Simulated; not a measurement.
# Ag: substituted relatives, part 3 of 4

Aim: put other elements on the sites of Ag (Ag → Li; Ag → K), relax each crystal within the symmetry of the start, and see how size, gap and stability follow.

DFT PBE, scalar-relativistic, plane waves, PAW. The steps go on from the part before.

### 9 Coarse relaxation (K)

File input.yaml:

```yaml
crystal:
  lattice:
    - [3.7109792556, 0.0, 0.0]
    - [-1.8554896278, 3.2138023083, 0.0]
    - [0.0, 0.0, 12.1191503019]
  atoms:
    - { symbol: K, position: [0.0, 0.0, 0.0] }
    - { symbol: K, position: [0.0, 0.0, 0.5] }
    - { symbol: K, position: [0.3333333333, 0.6666666667, 0.25] }
    - { symbol: K, position: [0.6666666667, 0.3333333333, 0.75] }
basis:
  ecutwfc: 420
kpoints:
  mp_grid: { grid: [6, 6, 2] }
hamiltonian:
  xc: pbe
scf:
  occupations: { method: gaussian, width: 0.1 }
output:
  forces: true
  stress: true
  eigenvalues: true
relax:
  adjacent_minimum: "off"
  f_tol: 0.05
  max_steps: 60
  cell: { stress_tol: 0.5 }
```

Started as:

```console
> dft run input.yaml --threads 1 --pin off --max-ram 2560MiB --backend cpu --events-out ev --progress --plain --runs-dir out
```

What it wrote:

```text
Warning: RAYON_NUM_THREADS=1 ignored (pool sized by the plan → 1); use --threads N
Engine: dft, x86_64-unknown-linux-gnu
Pseudopotentials: kind: paw
Pseudopotential: K, paw, valence charge 9, recommended cutoff 420 eV (normal), K.paw
Functional definition: PBE
  parameter kappa = 0.804
  parameter beta = 0.06672455060314922
  exchange = pbe_x(kappa = kappa, mu = beta*pi^2/3)
  correlation = pbe_c(beta = beta)
Crystal: 4 atoms, lattice volume = 144.537 Å³
Basis set: ecut = 420 eV, 2837 PW (Γ), exchange–correlation on 50×50×180 points (8 copies of the dense FFT grid, shifted against one another)
Bands: 22, of which v1, the nominal top of the filled ones, is band 18 counted from 1 (17 counted from 0)
Symmetry: 24 space group operations
Space group: P63/mmc (ITA 194), of the structure as read, at distance tolerance 5.2e-5 Å
k-points: 14 of 72
Non-local potential: K, projectors of the file, l = 0: 3, l = 1: 2, l = 2: 2
PAW form: soft (Blöchl's): semilocal exchange-correlation on the pseudo side does not see the compensation charge
PAW one-centre angular grid: K, 110 points (default); XC on 64 Gauss nodes
Initial density: superposition of atomic densities (neutral atoms: chi_scale 0, normalization atom), corrected by the library's trained network
Initial wavefunctions: pseudopotential atomic-orbital guess
Functional: x = pbe(κ = 0.804, μ = 0.2195149727645171), c = pbe(β = 0.06672455060314922)
SCF iter   1: F=—  HF=-6148.548006 eV  |F-HF|=—  |Δ(HF+E_count)|=         —  Δρ=1.12e-3  dr2=2.14e-3  ethr=1.77e-3  ⟨swp⟩=5.5  Hψ=1358  notcnv=0
preconditioner: auto → Resta (q_TF=auto, 2.164 Å⁻¹)  ε∞=2.2  [insulator: Δε(μ)=0.140 eV  Ē_g=14.695 eV  σ=0.100 eV  W_gap=0.65  n_scr=26 (ndim 8)  ℏωp=16.3 eV  f_vac=0.000  D(μ)=2.25/eV (n_scr^D=6)  ε∞_Penn≈2.2]
SCF iter   2: F=—  HF=-6148.546349 eV  |F-HF|=—  |Δ(HF+E_count)|=   1.66e-3  Δρ=7.43e-4  dr2=7.82e-4  ethr=5.96e-6  ⟨swp⟩=2.1  Hψ=652  notcnv=0
SCF iter   3: F=—  HF=-6148.546979 eV  |F-HF|=—  |Δ(HF+E_count)|=   6.30e-4  Δρ=2.36e-4  dr2=9.46e-5  ethr=2.17e-6  ⟨swp⟩=2.2  Hψ=415  notcnv=0
SCF iter   4: F=—  HF=-6148.546986 eV  |F-HF|=—  |Δ(HF+E_count)|=   6.64e-6  Δρ=9.52e-5  dr2=8.16e-6  ethr=2.63e-7  ⟨swp⟩=2.4  Hψ=528  notcnv=0
SCF iter   5: F=—  HF=-6148.546983 eV  |F-HF|=—  |Δ(HF+E_count)|=   2.71e-6  Δρ=1.74e-5  dr2=3.95e-7  ethr=2.27e-8  ⟨swp⟩=2.0  Hψ=552  notcnv=0
SCF iter   6: F=-6148.546983 eV  HF=-6148.546983 eV  |F-HF|=4.23e-8  |Δ(HF+E_count)|=   1.21e-7  Δρ=6.54e-6  dr2=5.38e-8  ethr=2.78e-10  ⟨swp⟩=5.6  Hψ=1124  notcnv=0
SCF 1 converged in 6 iterations: F = -6148.546983 eV  dr2 = 5.38e-8
relax step   1: F+E_penalty+E_count = -6148.54698302 eV  Δ(F+E_penalty+E_count) = +0.000e0 eV  max|allowed force component| = 3.469e-18 eV/Å  Δτ_max = 0.0000 Å  P = +9.706 GPa  Ω = 144.537 Å³  (6 SCF iters, dr2 threshold 1.00e-7 eV, accepted)
Crystal: 4 atoms, lattice volume = 166.128 Å³
Basis set: ecut = 420 eV, 3295 PW (Γ), exchange–correlation on 50×50×180 points (8 copies of the dense FFT grid, shifted against one another)
Initial density: handed on by an earlier stage of this run
Initial wavefunctions: those handed on with the density
iter 1 solved again at ethr=2.09e-5 eV; its pass at ethr=3.10e-3 eV (dr2=7.52e-3 eV) is discarded
SCF iter   1: F=—  HF=-6149.595687 eV  |F-HF|=—  |Δ(HF+E_count)|=         —  Δρ=1.43e-3  dr2=7.65e-3  ethr=2.09e-5  ⟨swp⟩=1.3  Hψ=1718  notcnv=0
preconditioner: auto → Resta (q_TF=auto, 2.114 Å⁻¹)  ε∞=8.0  [insulator: Δε(μ)=0.269 eV  Ē_g=2.180 eV  σ=0.100 eV  W_gap=0.94  n_scr=38 (ndim 8)  ℏωp=5.8 eV  f_vac=0.000  D(μ)=0.99/eV (n_scr^D=4)  ε∞_Penn≈8.0]
SCF iter   2: F=—  HF=-6149.594208 eV  |F-HF|=—  |Δ(HF+E_count)|=   1.48e-3  Δρ=9.47e-4  dr2=3.19e-3  ethr=2.09e-5  ⟨swp⟩=1.0  Hψ=308  notcnv=0
SCF iter   3: F=—  HF=-6149.593710 eV  |F-HF|=—  |Δ(HF+E_count)|=   4.97e-4  Δρ=2.21e-4  dr2=9.74e-5  ethr=8.86e-6  ⟨swp⟩=2.5  Hψ=545  notcnv=0
SCF iter   4: F=—  HF=-6149.593747 eV  |F-HF|=—  |Δ(HF+E_count)|=   3.64e-5  Δρ=4.39e-5  dr2=3.28e-6  ethr=2.71e-7  ⟨swp⟩=1.8  Hψ=341  notcnv=0
SCF iter   5: F=-6149.593748 eV  HF=-6149.593748 eV  |F-HF|=3.87e-8  |Δ(HF+E_count)|=   1.36e-6  Δρ=1.12e-5  dr2=3.18e-7  ethr=1.11e-9  ⟨swp⟩=6.0  Hψ=1312  notcnv=0
SCF 2 converged in 5 iterations: F = -6149.593748 eV  dr2 = 3.18e-7
relax step   2: F+E_penalty+E_count = -6149.59374782 eV  Δ(F+E_penalty+E_count) = -1.047e0 eV  max|allowed force component| = 3.469e-18 eV/Å  Δτ_max = 0.0000 Å  P = +6.092 GPa  Ω = 166.128 Å³  energy of the carried Pulay correction = -4.818e-4 eV  (5 SCF iters, dr2 threshold 4.00e-7 eV, accepted)
Crystal: 4 atoms, lattice volume = 189.625 Å³
Basis set: ecut = 420 eV, 3669 PW (Γ), exchange–correlation on 50×50×180 points (8 copies of the dense FFT grid, shifted against one another)
iter 1 solved again at ethr=1.49e-5 eV; its pass at ethr=3.10e-3 eV (dr2=5.37e-3 eV) is discarded
SCF iter   1: F=—  HF=-6150.296313 eV  |F-HF|=—  |Δ(HF+E_count)|=         —  Δρ=1.10e-3  dr2=5.48e-3  ethr=1.49e-5  ⟨swp⟩=1.3  Hψ=1671  notcnv=0
preconditioner: auto → Resta (q_TF=auto, 2.068 Å⁻¹)  ε∞=7.3  [insulator: Δε(μ)=0.305 eV  Ē_g=2.150 eV  σ=0.100 eV  W_gap=0.95  n_scr=38 (ndim 8)  ℏωp=5.4 eV  f_vac=0.000  D(μ)=0.91/eV (n_scr^D=2)  ε∞_Penn≈7.3]
SCF iter   2: F=—  HF=-6150.295274 eV  |F-HF|=—  |Δ(HF+E_count)|=   1.04e-3  Δρ=7.37e-4  dr2=2.37e-3  ethr=1.49e-5  ⟨swp⟩=1.0  Hψ=308  notcnv=0
SCF iter   3: F=—  HF=-6150.294849 eV  |F-HF|=—  |Δ(HF+E_count)|=   4.26e-4  Δρ=1.60e-4  dr2=6.44e-5  ethr=6.58e-6  ⟨swp⟩=2.6  Hψ=565  notcnv=0
SCF iter   4: F=—  HF=-6150.294876 eV  |F-HF|=—  |Δ(HF+E_count)|=   2.76e-5  Δρ=3.27e-5  dr2=2.47e-6  ethr=1.79e-7  ⟨swp⟩=1.6  Hψ=395  notcnv=0
SCF iter   5: F=-6150.294878 eV  HF=-6150.294878 eV  |F-HF|=3.91e-8  |Δ(HF+E_count)|=   1.19e-6  Δρ=7.16e-6  dr2=1.83e-7  ethr=1.11e-9  ⟨swp⟩=5.6  Hψ=1202  notcnv=0
SCF 3 converged in 5 iterations: F = -6150.294878 eV  dr2 = 1.83e-7
relax step   3: F+E_penalty+E_count = -6150.29487761 eV  Δ(F+E_penalty+E_count) = -7.011e-1 eV  max|allowed force component| = 1.446e-19 eV/Å  Δτ_max = 0.0000 Å  P = +3.652 GPa  Ω = 189.625 Å³  energy of the carried Pulay correction = -9.362e-4 eV  (5 SCF iters, dr2 threshold 4.00e-7 eV, accepted)
[... 10 lines left out ...]
relax step   4: F+E_penalty+E_count = -6150.73382854 eV  Δ(F+E_penalty+E_count) = -4.390e-1 eV  max|allowed force component| = 5.782e-19 eV/Å  Δτ_max = 0.0000 Å  P = +1.960 GPa  Ω = 215.194 Å³  energy of the carried Pulay correction = -1.365e-3 eV  (5 SCF iters, dr2 threshold 4.00e-7 eV, accepted)
[... 10 lines left out ...]
relax step   5: F+E_penalty+E_count = -6150.95749202 eV  Δ(F+E_penalty+E_count) = -2.237e-1 eV  max|allowed force component| = 1.175e-18 eV/Å  Δτ_max = 0.0000 Å  P = +0.665 GPa  Ω = 243.134 Å³  energy of the carried Pulay correction = -1.770e-3 eV  (5 SCF iters, dr2 threshold 4.00e-7 eV, accepted)
[... 9 lines left out ...]
relax step   6: F+E_penalty+E_count = -6150.99229892 eV  Δ(F+E_penalty+E_count) = -3.481e-2 eV  max|allowed force component| = 4.445e-18 eV/Å  Δτ_max = 0.0000 Å  P = -0.008 GPa  Ω = 260.447 Å³  energy of the carried Pulay correction = -1.995e-3 eV  (4 SCF iters, dr2 threshold 4.00e-7 eV, accepted)
[... 11 lines left out ...]
relax step   7: F+E_penalty+E_count = -6151.09300332 eV  Δ(F+E_penalty+E_count) = -1.007e-1 eV  max|allowed force component| = 4.807e-18 eV/Å  Δτ_max = 0.0000 Å  P = +0.579 GPa  Ω = 260.447 Å³  stress off target by 6.15e-1 GPa  SCF on the basis re-selected at this cell (its energy is not comparable with the rows above)  (6 SCF iters)
[... 10 lines left out ...]
relax step   8: F+E_penalty+E_count = -6151.13569971 eV  Δ(F+E_penalty+E_count) = -4.270e-2 eV  max|allowed force component| = 4.265e-18 eV/Å  Δτ_max = 0.0000 Å  P = +0.271 GPa  Ω = 276.724 Å³  energy of the carried Pulay correction = -8.476e-5 eV  (4 SCF iters, dr2 threshold 4.00e-7 eV, accepted)
[... 11 lines left out ...]
relax step   9: F+E_penalty+E_count = -6151.15086103 eV  Δ(F+E_penalty+E_count) = -1.516e-2 eV  max|allowed force component| = 1.446e-19 eV/Å  Δτ_max = 0.0000 Å  P = +0.037 GPa  Ω = 292.893 Å³  energy of the carried Pulay correction = -2.152e-4 eV  (6 SCF iters, accepted)
Basis set: ecut = 420 eV, 5709 PW (Γ), exchange–correlation on 64×64×216 points (8 copies of the dense FFT grid, shifted against one another)
iter 1 solved again at ethr=1.10e-8 eV; its pass at ethr=3.10e-3 eV (dr2=3.97e-6 eV) is discarded
SCF iter   1: F=—  HF=-6151.150958 eV  |F-HF|=—  |Δ(HF+E_count)|=         —  Δρ=1.65e-5  dr2=6.21e-8  ethr=1.10e-8  ⟨swp⟩=4.1  Hψ=2635  notcnv=0
preconditioner: auto → Resta (q_TF=auto, 1.924 Å⁻¹)  ε∞=6.3  [insulator: Δε(μ)=0.272 eV  Ē_g=1.886 eV  σ=0.100 eV  W_gap=0.94  n_scr=38 (ndim 8)  ℏωp=4.3 eV  f_vac=0.000  D(μ)=1.00/eV (n_scr^D=2)  ε∞_Penn≈6.3]
SCF iter   2: F=—  HF=-6151.150976 eV  |F-HF|=—  |Δ(HF+E_count)|=   1.77e-5  Δρ=8.45e-6  dr2=1.64e-8  ethr=1.72e-10  ⟨swp⟩=2.3  Hψ=549  notcnv=0
SCF iter   3: F=-6151.150978 eV  HF=-6151.150978 eV  |F-HF|=9.69e-10  |Δ(HF+E_count)|=   2.10e-6  Δρ=3.02e-7  dr2=2.01e-10  ethr=1.11e-11  ⟨swp⟩=3.8  Hψ=1161  notcnv=0
SCF 10 converged in 3 iterations: F = -6151.150978 eV  dr2 = 2.01e-10
relax step  10: F+E_penalty+E_count = -6151.15097763 eV  Δ(F+E_penalty+E_count) = -1.166e-4 eV  max|allowed force component| = 5.782e-19 eV/Å  Δτ_max = 0.0000 Å  P = +0.036 GPa  Ω = 292.893 Å³  stress off target by 4.84e-2 GPa  SCF on the basis re-selected at this cell (its energy is not comparable with the rows above)  (3 SCF iters)
basis re-selected at this cell: Δ(F+E_penalty+E_count) = -1.166e-4 eV, ΔP = -0.000 GPa vs the last step (what re-selecting the basis moved, of the pressure what is left beyond the Pulay correction that the steps carried, after the strain that the cell walked since its last selection, with what the two solves' SCF thresholds leave and, on support functions, any second-order correction that the steps lacked; it is no measure of the basis error at this ecutwfc). The dense FFT grid was sized anew with the basis: this SCF ran on 32×32×108 points, the steps before it on 32×32×100, so part of this shift can come from that change (see relax.cell in the input reference). This SCF's stress stands 4.84e-2 GPa from its target on what of the cell is left free (relax.cell.stress_tol is 5.00e-1 GPa) and its largest allowed force component is 5.78e-19 eV/Å (relax.f_tol is 5.00e-2 eV/Å): within both
SCF converged after 3 iterations
Free energy (F): -6151.150978 eV
Harris-Foulkes:  -6151.150978 eV  (|F-HF|=9.69e-10)
Internal energy: -6151.145983 eV  (E = F + TS)
E sigma→0 (E₀):  -6151.148480 eV
Entropy (-TS):   -0.004995 eV (-1.249 meV/atom)
Fermi energy:    1.740941 eV
--- Per-component energies (eV) ---
  E_band       = -570.619070
  E_kinetic    = 1008.905105
  E_local      = -3014.566486  (includes V_loc(G=0)·N_el)
  E_nonlocal   = 51.768389
  E_hartree    = 1075.572056
  E_xc         = -535.117066
  E_vxc        = -652.271459  (∫ρ·V_xc dr)
  E_paw        = -3127.402063  (= ΣΔE_a)
  E_vpaw       = -115.598348  (= ΣTr[D̂ρ^β])
  E_aug_tail   = -0.000013  (compensation charges beyond the density's cutoff)
  E_ewald      = -1610.305905
  E_smearing   = -0.004995  (= −TS)
  E_closure    = -0.000000  (closes the sum)
  Σ components = -6151.150978   (vs F -6151.150978, Δ=0.00e0)
--- Forces (eV/Å), atoms counted from 1 ---
  atom   1  K     -0.00000000     0.00000000    -0.00000000
  atom   2  K     -0.00000000     0.00000000     0.00000000
  atom   3  K      0.00000000     0.00000000     0.00000000
  atom   4  K      0.00000000    -0.00000000     0.00000000
  max |Σ_I F_I| component: 5.26e-30 eV/Å
--- Stress (GPa, compression-positive) ---
        0.048405       0.000000      -0.000000
        0.000000       0.048405       0.000000
       -0.000000       0.000000       0.011942
  P = ⅓ Tr σ = 0.0363 GPa (0.363 kbar)
--- Band table (eV; the first three rows and the last of 14) ---
  k-point 0: bands = ["-30.3427", "-30.3408", "-30.3404", "-30.3384", "-13.8658", "-13.8306", "-13.8296", "-13.8045", "-13.8045", "-13.7992", "-13.7992", "-13.7990", "-13.7990", "-13.7938", "-13.7937", "-13.7937", "-0.3846", "0.3562", "0.3567", "2.1760", "2.4115", "4.6239"]
  k-point 1: bands = ["-30.3421", "-30.3421", "-30.3391", "-30.3391", "-13.8554", "-13.8554", "-13.8045", "-13.8045", "-13.8029", "-13.8029", "-13.8029", "-13.8029", "-13.7953", "-13.7953", "-13.7953", "-13.7953", "-0.1946", "-0.1946", "1.2118", "1.2118", "3.4769", "3.4769"]
  k-point 2: bands = ["-30.3419", "-30.3403", "-30.3398", "-30.3381", "-13.8600", "-13.8335", "-13.8329", "-13.8157", "-13.8084", "-13.8079", "-13.8064", "-13.8044", "-13.8020", "-13.8019", "-13.7964", "-13.7955", "-0.1009", "0.6234", "0.6239", "2.4656", "2.5499", "4.5687"]
  k-point 13: bands = ["-30.3383", "-30.3383", "-30.3378", "-30.3378", "-13.8460", "-13.8460", "-13.8429", "-13.8429", "-13.8319", "-13.8319", "-13.8301", "-13.8301", "-13.8115", "-13.8115", "-13.8109", "-13.8109", "2.6410", "2.6410", "2.7338", "2.7338", "2.7453", "2.7453"]
--- Relaxed structure (8 steps of the walk, 8 accepted, 2 SCFs on fresh bases) ---
  F+E_penalty+E_count = -6151.15097763 eV   max|allowed force component| = 5.782e-19 eV/Å   (the final SCF, on the basis selected at the relaxed cell)
  cell:  # Å, volume = 292.8930 Å³
    - [4.735615515373478, 0.0, 0.0]
    - [-2.367807757686739, 4.101163338869169, 0.0]
    - [0.0, 0.0, 15.080837257460317]
  atoms:
    - { symbol: K, position: [-3.6535535754792154e-36, -1.1517919758781385e-35, 0.0] }
    - { symbol: K, position: [-2.4217698034618066e-36, 5.136550856753044e-36, 0.49999999999999994] }
    - { symbol: K, position: [0.33333333333333337, 0.6666666666666669, 0.24999999999999997] }
    - { symbol: K, position: [0.6666666666666667, 0.33333333333333337, 0.7499999999999999] }
```

Run time: 31 s. Hardware: 1 thread of AMD EPYC 7R43 (Zen 3), shared host; peak memory 0.52 GiB.

The steps of the relaxation:

| step | E - E(step 1) (eV/cell) | largest force component (eV/Å) | pressure (GPa) | volume (Å³) |
| --- | --- | --- | --- | --- |
| 1 | 0.0000 | 0.0000 | 9.71 | 144.54 |
| 2 | -1.0468 | 0.0000 | 6.09 | 166.13 |
| 3 | -1.7479 | 0.0000 | 3.65 | 189.62 |
| 4 | -2.1868 | 0.0000 | 1.96 | 215.19 |
| 5 | -2.4105 | 0.0000 | 0.66 | 243.13 |
| 6 | -2.4453 | 0.0000 | -0.01 | 260.45 |
| 7 | -2.5460 | 0.0000 | 0.58 | 260.45 |
| 8 | -2.5887 | 0.0000 | 0.27 | 276.72 |
| 9 | -2.6039 | 0.0000 | 0.04 | 292.89 |
| 10 | -2.6040 | 0.0000 | 0.04 | 292.89 |

Step 1 is the start. Steps 7, 10 each repeat the geometry before them on a plane-wave basis chosen anew, so the energy can jump there without any move.

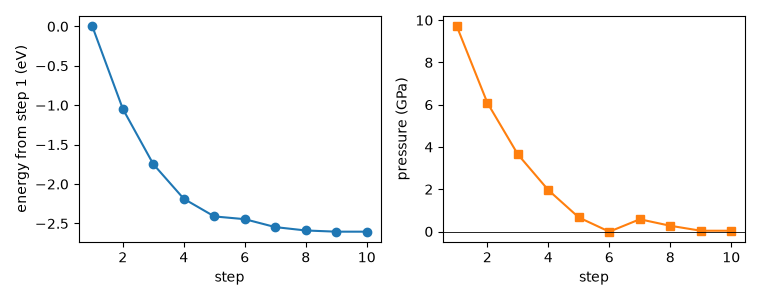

Energy and pressure along the relaxation.

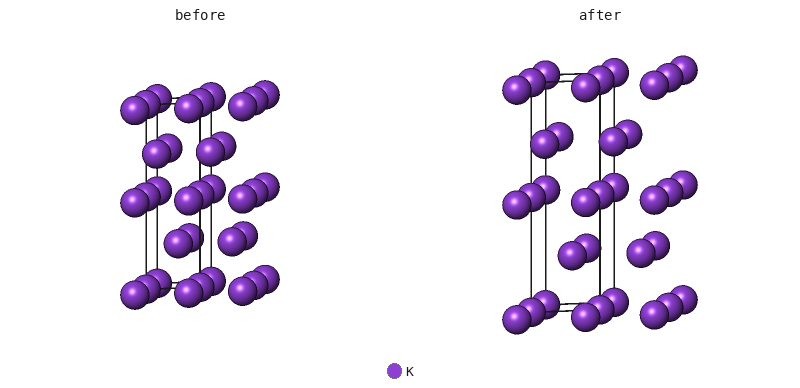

Before and after, at one scale.

|  | before | after | change |
| --- | --- | --- | --- |
| a (Å) | 3.711 | 4.736 | +27.6 % |
| b (Å) | 3.711 | 4.736 | +27.6 % |
| c (Å) | 12.119 | 15.081 | +24.4 % |
| volume (Å³/atom) | 36.13 | 73.22 | +102.6 % |
| shortest distance (Å) | 3.711 | 4.657 | +25.5 % |
| space group (0.01 Å) | P6_3/mmc | P6_3/mmc | same |

The run keeps the 24 symmetry operations of the start, so it could not have lowered the symmetry.

[end of part 3 of 4]
